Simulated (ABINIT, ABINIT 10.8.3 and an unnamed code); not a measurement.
**Do two plane-wave codes agree on Sr2SiS4 (P2_1/m)?**

Wanted: a cross-check of GW on Sr2SiS4 (P2_1/m) between programs and kinds of potentials.

Main program and level: ABINIT 10.8.3 and the unnamed code; LDA and many-body steps on it, plane waves.

### 1. Starting point

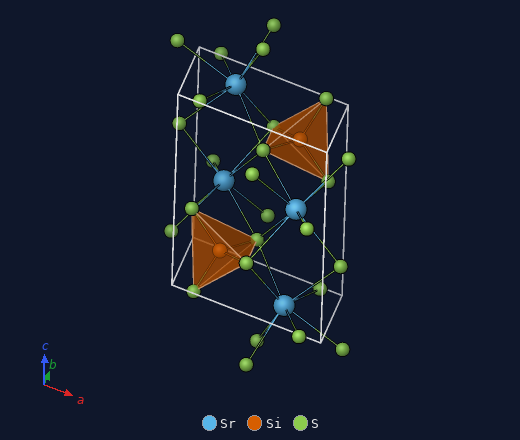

The starting structure, seen slightly off an axis (strontium blue, silicon orange, sulfur green). Some periodic images of atoms are drawn too.

The cell and positions are those that the Materials Project relaxed with its own functionals (PBE, PBE+U or r2SCAN), kept fixed.

### 2. Empty states on the mesh, 2×2×2 mesh, 644 bands

This step: ABINIT 10.8.3; DFT, LDA, plane waves, norm-conserving pseudopotentials.

The sums over transitions need many empty states on a uniform mesh; this step solves for them.

run.abi reads:

```
acell 3*1.0 Angstrom
rprim 
  6.608739210500 0.000000000000 -0.000000000000
  0.000000000000 6.659542380000 0.000000000000
  -2.582748258700 0.000000000000 7.848229828000
ntypat 3
znucl 38 14 16
natom 14
typat 1 1 1 1 2 2 3 3 3 3 3 3 3 3
xred 
  0.283671200000 0.750000000000 0.951809120000
  0.716328800000 0.250000000000 0.048190880000
  0.224829900000 0.750000000000 0.429263770000
  0.775170100000 0.250000000000 0.570736230000
  0.721301030000 0.750000000000 0.796846200000
  0.278698970000 0.250000000000 0.203153800000
  0.886453430000 0.750000000000 0.061575940000
  0.113546570000 0.250000000000 0.938424060000
  0.916900480000 0.750000000000 0.635667980000
  0.083099520000 0.250000000000 0.364332020000
  0.510384140000 0.501966720000 0.737248200000
  0.489615860000 0.001966720000 0.262751800000
  0.489615860000 0.498033280000 0.262751800000
  0.510384140000 0.998033280000 0.737248200000
pp_dirpath "pseudos"
pseudos "Sr.upf, Si.upf, S.upf"
ecut 28
ngkpt 2 2 2
nshiftk 1
shiftk 0 0 0
kptopt 1
chksymbreak 0
iscf -2
irdden 1
istwfk *1
nband 644
nbdbuf 58
tolwfr 1e-09
nstep 60
prtvol 0
indata_prefix "in"
outdata_prefix "out"
tmpdata_prefix "tmp"
```

Run with:

```bash
OMP_NUM_THREADS=2 mpirun -n 8 abinit run.abi > log
```

Numbers of over 12 decimals in the logs are rounded to 6 here.

The program printed:

```text
.Version 10.8.3 of ABINIT. v10.8.2 released Aug 2026.

 Symmetries : space group P2_1/m (# 11); Bravais mP (primitive monocl.)
[... echo of the input left out ...]
== DATASET  1 ==================================================================
-   mpi_nproc: 8, omp_nthreads: 2 (-1 if OMP is not activated)

--- !DatasetInfo
iteration_state: {dtset: 1, }
dimensions: {natom: 14, nkpt: 8, mband: 644, nsppol: 1, nspinor: 1, nspden: 1, mpw: 16528, }
cutoff_energies: {ecut:  28.0, pawecutdg:  -1.0, }
[...]
2.84656    2.85125    2.85158    2.85379    2.85923    2.86447    2.86694    2.86953
   2.87020    2.87204    2.87826    2.87920    2.88253    2.88888    2.89202    2.89428
   2.89894    2.90671    2.90850    2.91070
 prteigrs : prtvol=0 or 1, do not print more k-points.

== END DATASET(S) ==============================================================
================================================================================

 -outvars: echo values of variables after computation  --------
            nband         644
             nkpt           8
          spgroup          11
 [... the other variables as echoed above ...]

 Calculation completed.
```

Run time: 24 min. Hardware: 8 MPI ranks of Arm Neoverse N1, shared host; peak memory 2.6 GiB; 5.5 h of CPU time.

Numbers from this step:

```yaml
gap: 2.767 eV
k_of_the_valence_top: 0, 0, 0
k_of_the_conduction_bottom: 0.5, 0, 0
least_direct_gap: 2.952 eV
k_points_computed: 8
lowest_point_of_the_top_converged_band_above_the_valence_top: 69.3191 eV
```

On this mesh the gap is 2.767 eV.

The density comes from a self-consistent run that is not shown.

### 3. Screening, 2×2×2 mesh, 267 bands, screening to 114.3 eV

The RPA dielectric matrix is built and inverted for each q.

This step: RPA screening on LDA, plane waves, norm-conserving pseudopotentials.

Edit run.abi of step 2 so:

```diff
@@ -32,10 +32,11 @@
 chksymbreak 0
-iscf -2
-irdden 1
 istwfk *1
-nband 644
-nbdbuf 58
-tolwfr 1e-09
-nstep 60
-prtvol 0
+occopt 1
+irdwfk 1
+optdriver 3
+nband 267
+ecuteps 4.2
+inclvkb 2
+awtr 1
+symchi 1
 indata_prefix "in"
```

Run with:

```bash
OMP_NUM_THREADS=1 mpirun -n 16 abinit run.abi > log
```

The program printed:

```text
.Version 10.8.3 of ABINIT. v10.8.2 released Aug 2026.

 Symmetries : space group P2_1/m (# 11); Bravais mP (primitive monocl.)
[... echo of the input left out ...]
== DATASET  1 ==================================================================
-   mpi_nproc: 16, omp_nthreads: 1 (-1 if OMP is not activated)

--- !DatasetInfo
iteration_state: {dtset: 1, }
dimensions: {natom: 14, nkpt: 8, mband: 267, nsppol: 1, nspinor: 1, nspden: 1, mpw: 16528, }
cutoff_energies: {ecut:  28.0, pawecutdg:  -1.0, }
electrons: {nelect:   9.60000000E+01, charge:   0.00000000E+00, occopt:   1.00000000E+00, tsmear:   1.00000000E-02, }

 SCREENING: Calculation of the susceptibility and dielectric matrices

 Based on a program developped by R.W. Godby, V. Olevano, G. Onida, and L. Reining.
 Incorporated in ABINIT by V. Olevano, G.-M. Rignanese, and M. Torrent.
.Using double precision arithmetic ; gwpc =  8

[... cell and pseudopotentials left out ...]
--------------------------------------------------------------------------------

 ==== K-mesh for the wavefunctions ====
 Number of points in the irreducible wedge :     8
[... list of points left out ...]
 Together with  4 symmetry operations and time-reversal symmetry
 yields     8 points in the full Brillouin Zone.

 ==== Q-mesh for the screening function ====
 Number of points in the irreducible wedge :     8
[... list of points left out ...]
 Together with  4 symmetry operations and time-reversal symmetry
 yields     8 points in the full Brillouin Zone.

 setmesh: FFT mesh size selected  =    45x   48x   54
          total number of points  =       116640

 vcoul_init : cutoff-mode = AUXILIARY_FUNCTION
 q-points for optical limit:   1
     1)      0.000010    0.000020    0.000030

- screening: taking advantage of time-reversal symmetry
- Maximum band index for partially occupied states nbvw = 48
- Remaining bands to be divided among processors   nbcw = 219
- Number of bands treated by each node ~13

 Number of electrons calculated from density =   96.0000; Expected =   96.0000
 average of density, n =  0.041185
 r_s =    1.7963
 omega_plasma =   19.5761 [eV]

 calculating chi0 at frequencies [eV] :
  1    0.000000E+00    0.000000E+00
  2    0.000000E+00    1.957607E+01

--------------------------------------------------------------------------------
  q-point number  1        q = ( 0.000000, 0.000000, 0.000000) [r.l.u.]
--------------------------------------------------------------------------------
[... chi0 elements left out ...]
 For q-point:  0.000010 0.000020 0.000030
  dielectric constant =   4.8591
  dielectric constant without local fields =   5.9158

  Average fulfillment of the sum rule on Im[epsilon] for q-point    1 :     68.37  [%]
[... wings left out ...]
  q-point number  2        q = ( 0.500000, 0.000000, 0.000000) [r.l.u.]
--------------------------------------------------------------------------------
[... chi0 elements left out ...]
  Average fulfillment of the sum rule on Im[epsilon] for q-point    2 :     72.35  [%]

 [... 6 further q-points ...]
```

Elapsed: 14 min, on 16 MPI ranks; peak memory 21 GiB; 3.6 h of CPU time.

Numbers from this step:

```yaml
eps_infinity_with_local_fields_on_this_mesh_along_the_program_s_q_direction: 4.859
the_same_without_local_fields: 5.916
plasma_frequency: 19.58 eV
plane_waves_in_the_screening_matrix: 951
```

Local fields lower ε∞ by 18 %. On a Γ-centred mesh this coarse the value itself is usually too large, while a short band sum pulls it down.

### 4. ABINIT, norm-conserving, Godby-Needs plasmon pole

The self-energy is evaluated for the states that the input lists, and the levels follow from it, in one-shot runs by the linearised quasiparticle equation.

This step: G0W0 on LDA, plane waves, norm-conserving pseudopotentials.

Edit run.abi of step 3 so:

```diff
@@ -35,8 +35,17 @@
 irdwfk 1
-optdriver 3
+optdriver 4
 nband 267
+gwcalctyp 0
+ecutsigx 28
+symsigma 1
+nkptgw 2
+kptgw 
+  0.0000000000 0.0000000000 0.0000000000
+  0.5000000000 0.0000000000 0.0000000000
+bdgw 
+  47 50
+  47 50
 ecuteps 4.2
-inclvkb 2
-awtr 1
-symchi 1
+irdscr 1
+ppmodel 1
 indata_prefix "in"
```

The program printed:

```text
.Version 10.8.3 of ABINIT. v10.8.2 released Aug 2026.

 Symmetries : space group P2_1/m (# 11); Bravais mP (primitive monocl.)
[... echo of the input left out ...]
== DATASET  1 ==================================================================
-   mpi_nproc: 16, omp_nthreads: 1 (-1 if OMP is not activated)

--- !DatasetInfo
iteration_state: {dtset: 1, }
dimensions: {natom: 14, nkpt: 8, mband: 267, nsppol: 1, nspinor: 1, nspden: 1, mpw: 16528, }
cutoff_energies: {ecut:  28.0, pawecutdg:  -1.0, }
electrons: {nelect:   9.60000000E+01, charge:   0.00000000E+00, occopt:   1.00000000E+00, tsmear:   1.00000000E-02, }

 SIGMA: Calculation of the GW corrections

 Based on a program developped by R.W. Godby, V. Olevano, G. Onida, and L. Reining.
 Incorporated in ABINIT by V. Olevano, G.-M. Rignanese, and M. Torrent.
.Using double precision arithmetic ; gwpc =  8

[... cell and pseudopotentials left out ...]
--------------------------------------------------------------------------------

 ==== K-mesh for the wavefunctions ====
 Number of points in the irreducible wedge :     8
[... list of points left out ...]
 Together with  4 symmetry operations and time-reversal symmetry
 yields     8 points in the full Brillouin Zone.

 ==== Q-mesh for screening function ====
 Number of points in the irreducible wedge :     8
[... list of points left out ...]
 Together with  4 symmetry operations and time-reversal symmetry
 yields     8 points in the full Brillouin Zone.

 vcoul_init : cutoff-mode = AUXILIARY_FUNCTION
 q-points for optical limit:   1
     1)      0.000010    0.000020    0.000030
 setmesh: FFT mesh size selected  =    60x   60x   72
          total number of points  =       259200

 Number of electrons calculated from density =   96.0000; Expected =   96.0000
 average of density, n =  0.041185
 r_s =    1.7963
 omega_plasma =   19.5761 [eV]

 === KS Band Gaps ===
  >>>> For spin  1
   Minimum direct gap =   2.9522 [eV], located at k-point      :   0.5000  0.0000  0.0000
   Fundamental gap    =   2.7666 [eV], Top of valence bands at :   0.0000  0.0000  0.0000
                                       Bottom of conduction at :   0.5000  0.0000  0.0000
 SIGMA fundamental parameters:
 PLASMON POLE MODEL  1
 number of plane-waves for SigmaX                16459
 number of plane-waves for SigmaC and W            951
 number of plane-waves for wavefunctions         16459
 number of bands                                   267
 number of independent spin polarizations            1
 number of spinorial components                      1
 number of k-points in IBZ                           8
 number of q-points in IBZ                           8
 number of symmetry operations                       4
 number of k-points in BZ                            8
 number of q-points in BZ                            8
 number of frequencies for dSigma/dE                 9
 frequency step for dSigma/dE [eV]                0.25
 number of omega for Sigma on real axis              0
 max omega for Sigma on real axis  [eV]           0.00
 zcut for avoiding poles [eV]                     0.10

 EPSILON^-1 parameters (SCR file):
 dimension of the eps^-1 matrix on file            951
 dimension of the eps^-1 matrix used               951
 number of plane-waves for wavefunctions         16459
 number of bands                                   267
 number of q-points in IBZ                           8
 number of frequencies                               2
 number of real frequencies                          1
 number of imag frequencies                          1

 matrix elements of self-energy operator (all in [eV])

 Perturbative Calculation

--- !SelfEnergy_ee
iteration_state: {dtset: 1, }
kpoint     : [   0.000,    0.000,    0.000, ]
spin       : 1
KS_gap     :    3.139
QP_gap     :    4.671
Delta_QP_KS:    1.531
data: !SigmaeeData |
     Band     E0 <VxcDFT>   SigX SigC(E0)      Z dSigC/dE  Sig(E)    E-E0       E
       47   3.591 -12.965 -15.876   2.262   0.786  -0.273 -13.475  -0.510   3.081
       48   3.808 -12.880 -15.746   2.197   0.784  -0.275 -13.405  -0.525   3.283
       49   6.948  -9.881  -5.386  -3.266   0.818  -0.222  -8.875   1.006   7.954
       50   7.243  -9.945  -5.093  -3.272   0.825  -0.212  -8.641   1.305   8.548

--- !SelfEnergy_ee
iteration_state: {dtset: 1, }
kpoint     : [   0.500,    0.000,    0.000, ]
spin       : 1
KS_gap     :    2.952
QP_gap     :    4.696
Delta_QP_KS:    1.744
data: !SigmaeeData |
     Band     E0 <VxcDFT>   SigX SigC(E0)      Z dSigC/dE  Sig(E)    E-E0       E
       47   3.570 -12.732 -15.644   2.241   0.784  -0.275 -13.258  -0.526   3.044
       48   3.623 -13.021 -15.912   2.254   0.786  -0.272 -13.521  -0.501   3.122
       49   6.575  -9.763  -5.121  -3.136   0.825  -0.212  -8.520   1.243   7.818
       50   6.981 -10.009  -5.529  -3.146   0.818  -0.222  -8.918   1.091   8.073

== END DATASET(S) ==============================================================
================================================================================

 -outvars: echo values of variables after computation  --------
           etotal      0.0000000000E+00
            nband         267
             nkpt           8
          spgroup          11
 [... the other variables as echoed above ...]

 Calculation completed.
```

The job ended after 1.7 min (16 MPI ranks; peak memory 14 GiB).

Numbers from this step:

```
G0W0 gap on the points computed              : 4.535 eV
starting gap on the mesh                     : 2.767 eV
k of the valence top                         : 0, 0, 0
k of the conduction bottom                   : 0.5, 0, 0
Z at the valence top                         : 0.784
Z at the conduction bottom                   : 0.825
least direct G0W0 gap on the computed points : 4.671 eV
```

The gap on the mesh goes from 2.77 eV to 4.54 eV, a correction of +1.77 eV.

### 5. Screening, 2×2×2 mesh, 267 bands, screening to 114.3 eV

This step: RPA screening on LDA, plane waves, norm-conserving pseudopotentials.

Edit run.abi of step 4 so:

```diff
@@ -35,17 +35,14 @@
 irdwfk 1
-optdriver 4
+optdriver 3
 nband 267
-gwcalctyp 0
-ecutsigx 28
-symsigma 1
-nkptgw 2
-kptgw 
-  0.0000000000 0.0000000000 0.0000000000
-  0.5000000000 0.0000000000 0.0000000000
-bdgw 
-  47 50
-  47 50
 ecuteps 4.2
-irdscr 1
-ppmodel 1
+inclvkb 2
+awtr 1
+symchi 1
+gwcalctyp 2
+nfreqre 16
+freqremax 40 eV
+nfreqim 8
+spmeth 1
+nomegasf 120
 indata_prefix "in"
```

The program printed:

```text
.Version 10.8.3 of ABINIT. v10.8.2 released Aug 2026.

 Symmetries : space group P2_1/m (# 11); Bravais mP (primitive monocl.)
[... echo of the input left out ...]
== DATASET  1 ==================================================================
-   mpi_nproc: 16, omp_nthreads: 1 (-1 if OMP is not activated)

--- !DatasetInfo
iteration_state: {dtset: 1, }
dimensions: {natom: 14, nkpt: 8, mband: 267, nsppol: 1, nspinor: 1, nspden: 1, mpw: 16528, }
cutoff_energies: {ecut:  28.0, pawecutdg:  -1.0, }
electrons: {nelect:   9.60000000E+01, charge:   0.00000000E+00, occopt:   1.00000000E+00, tsmear:   1.00000000E-02, }

 SCREENING: Calculation of the susceptibility and dielectric matrices

 Based on a program developped by R.W. Godby, V. Olevano, G. Onida, and L. Reining.
 Incorporated in ABINIT by V. Olevano, G.-M. Rignanese, and M. Torrent.
.Using double precision arithmetic ; gwpc =  8

[... cell and pseudopotentials left out ...]
--------------------------------------------------------------------------------

 ==== K-mesh for the wavefunctions ====
 Number of points in the irreducible wedge :     8
[... list of points left out ...]
 Together with  4 symmetry operations and time-reversal symmetry
 yields     8 points in the full Brillouin Zone.

 ==== Q-mesh for the screening function ====
 Number of points in the irreducible wedge :     8
[... list of points left out ...]
 Together with  4 symmetry operations and time-reversal symmetry
 yields     8 points in the full Brillouin Zone.

 setmesh: FFT mesh size selected  =    45x   48x   54
          total number of points  =       116640

 vcoul_init : cutoff-mode = AUXILIARY_FUNCTION
 q-points for optical limit:   1
     1)      0.000010    0.000020    0.000030

- screening: taking advantage of time-reversal symmetry
- Maximum band index for partially occupied states nbvw = 48
- Remaining bands to be divided among processors   nbcw = 219
- Number of bands treated by each node ~13

 Number of electrons calculated from density =   96.0000; Expected =   96.0000
 average of density, n =  0.041185
 r_s =    1.7963
 omega_plasma =   19.5761 [eV]

 calculating chi0 at frequencies [eV] :
  1    0.000000E+00    0.000000E+00
  2    2.666667E+00    0.000000E+00
  3    5.333333E+00    0.000000E+00
[...]
23    0.000000E+00    4.985685E+01
 24    0.000000E+00    7.019899E+01

--------------------------------------------------------------------------------
  q-point number  1        q = ( 0.000000, 0.000000, 0.000000) [r.l.u.]
--------------------------------------------------------------------------------
[... chi0 elements left out ...]
  [... further frequencies ...]

 No. of calculated frequencies >  15, stop printing
 For q-point:  0.000010 0.000020 0.000030
  dielectric constant =   4.8720
  dielectric constant without local fields =   5.9331

  Average fulfillment of the sum rule on Im[epsilon] for q-point    1 :     68.37  [%]
[... wings left out ...]
  q-point number  2        q = ( 0.500000, 0.000000, 0.000000) [r.l.u.]
--------------------------------------------------------------------------------
[... chi0 elements left out ...]
  [... further frequencies ...]

 No. of calculated frequencies >  15, stop printing
  Average fulfillment of the sum rule on Im[epsilon] for q-point    2 :     72.36  [%]

 [... 6 further q-points ...]
```

The job ended after 18 min (16 MPI ranks; peak memory 40 GiB; 4.9 h of CPU time).

Numbers from this step:

```
ε∞ with local fields, on this mesh, along the program's q direction : 4.872
the same without local fields                                       : 5.933
plasma frequency                                                    : 19.58 eV
plane waves in the screening matrix                                 : 951
```

(Continued in part 2 of 3.)

[Paths, hosts, dates, memory and timing lines, banners, echoed tables and standing remarks are left out of the program output.]

[Logs are printed without paths, hosts, clocks, repeated set-up lines and the standing remarks that a program may print on its own settings, such as how far it seeks lower states.]

[Runs of the session that timed out or met a known fault of the program may be left out.]

[Hosts, paths, dates, database ids (printed as entryN), source tags and the programs' standing remarks are cut or masked in the printed files.]

[G0W0 gaps are taken among the corrected bands and points alone; a level outside them can change the order at an edge.]

[Where the unnamed code stands beside ABINIT at settings called matched, ABINIT's density can come from a denser mesh and the files from another edition; pairs whose starting gaps differed by over 0.03 eV were left out, so agreement reads better than it is.]
